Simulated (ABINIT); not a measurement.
The calculation's input:

```
# Datasets: ground state, then fixed potential
ndtset 2

# Pseudopotentials
pp_dirpath "./"
pseudos "Zr.LDA_PW-JTH.xml, O.LDA_PW-JTH.xml"

# Structure
acell 6.0530519566 6.0530519566 6.0530519566 Angstrom
rprim
    -0.3316677605     0.3316677605     0.8831721199
     0.3316677605    -0.3316677605     0.8831721199
     0.3316677605     0.3316677605    -0.8831721199
ntypat 2
znucl 40 8
natom 6
typat 1 1 2 2 2 2
xred
     0.7500000000     0.2500000000     0.5000000000
     0.0000000000     0.0000000000     0.0000000000
     0.5483924700     0.0483924700     0.5000000000
     0.9516075300     0.4516075300     0.5000000000
     0.2016075300     0.2016075300     0.0000000000
     0.7983924700     0.7983924700     0.0000000000

# Plane-wave basis
ecut 28.0
pawecutdg 50.0

# Exchange and correlation
ixc -208012
usekden 1
pawxcdev 0

# Bands and occupations
occopt 3
tsmear 0.00183747

# SCF cycle
nstep 100
diemix 0.3
optforces 0
optstress 0

# Output
iomode 3
prtwf 0
prteig 0
prtebands 0
prtden1 1
prtkden1 1
prtvha1 1
prtvclmb1 1
prtpot1 1

# Dataset 1
kptopt1 1
ngkpt1 5 5 5
nshiftk1 1
shiftk1 0.0 0.0 0.0
nband1 29
tolvrs1 1.0e-7

# Dataset 2: bands along G-X-Y-S-G-Z-S1-N-P-Y1-Z
iscf2 -2
getden2 1
getkden2 1
nband2 35
nbdbuf2 4
tolwfr2 1.0e-11
kptopt2 -10
ndivsm2 6
prteig2 1
kptbounds2
     0.0000000000     0.0000000000     0.0000000000
    -0.5000000000     0.5000000000     0.0000000000
    -0.5000000000     0.5000000000    -0.0705156997
    -0.2852578498     0.2852578498    -0.2852578498
     0.0000000000     0.0000000000     0.0000000000
     0.5000000000     0.5000000000    -0.5000000000
     0.2852578498     0.7147421502    -0.7147421502
     0.0000000000     0.5000000000    -0.5000000000
    -0.2500000000     0.7500000000    -0.2500000000
     0.0705156997     0.9294843003    -0.5000000000
     0.5000000000     0.5000000000    -0.5000000000
```

Launched as:

```sh
mpirun --bind-to none -np 4 abinit run.abi > log 2>&1
```

Below, planes, directions and counts refer to the conventional cell (a = 4.02 Å, b = 4.02 Å, c = 10.69 Å, α = 90.00°, β = 90.00°, γ = 90.00°).

Space group I4₁/amd; a structure from a database of computed crystals, not necessarily the ambient phase.

The calculation used Kohn-Sham DFT of a periodic cell, TB-mBJ, JTH PAW LDA v2.0 in ABINIT 10.8.3.

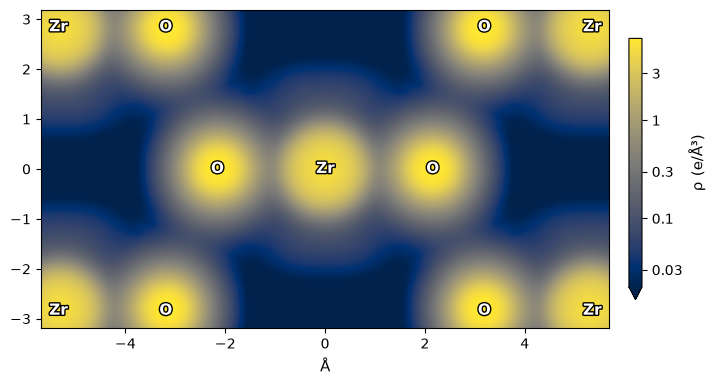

ZrO2. Valence charge density (pseudo) on the (110) plane of the conventional cell.

Core electrons are frozen (PAW), and the valence fields are smoothed inside the atomic spheres.

Question: Interpret the plot.

Answer: The section cuts through Zr and O sites. Zr–O (2.16 Å): ρ at the midpoint is about 0.59 e/Å³. Between the atoms the lowest density in this plane is 0.007 e/Å³.

Question: Does the calculation give a band gap?

Answer: It is gapped, with a Kohn–Sham gap of 4.9 eV on the k-point mesh (the band edges may lie off the mesh, which would make the gap smaller).

Timing: the TB-mBJ band structure behind this (6 atoms in its input) needed 17 min on 4 MPI ranks of AMD EPYC 9R45 (Zen 5). The host was shared with other jobs.
